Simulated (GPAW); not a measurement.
# The O K edge of NbAgO₃ beside the emission into the same level

NbAgO₃ (space group Pm3̄m, No. 221), with a = 4.024 Å. Nearest to the absorbing atom are two Nb at 2.01 Å. GPAW gave the spectrum, with LDA and dipole transitions into the empty bands. The core level stays filled, so the final states are those of the ground state. Each line is drawn as a Gaussian of 0.9 eV full width that widens to 3.5 eV at 25 eV.

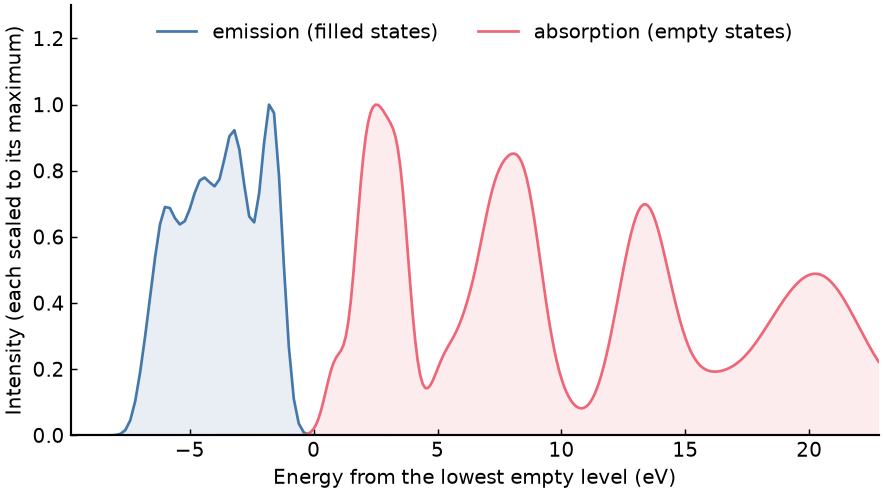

The emission is strongest 1.7 eV below the lowest empty level, the absorption 2.5 eV above it. Between them lies the band gap, 1.3 eV on the mesh used (too small, as usual with LDA). Both parts show the p character at the O atom: emission that of the filled bands, absorption that of the empty ones. Such bands belong to the neighbours as well. The missing core hole would change the absorption, in the first few eV most of all. The structure is taken as given: this run doesn't tell whether it is the form that the compound takes at room conditions.

Unless a measurement is named, the values are calculated.

Measured cost of the runs behind these results (GPAW, LDA, NbAgO3, 5 atoms, k-mesh 6×6×6, cutoff 500 eV), all on 4 MPI ranks of Arm Neoverse V2, shared host:

| run | spectrum's k-mesh | empty bands | wall time |
| --- | --- | --- | --- |
| SCF | – | – | 12 s |
| core-level spectrum | 6×6×6 | 47 | 27 s |
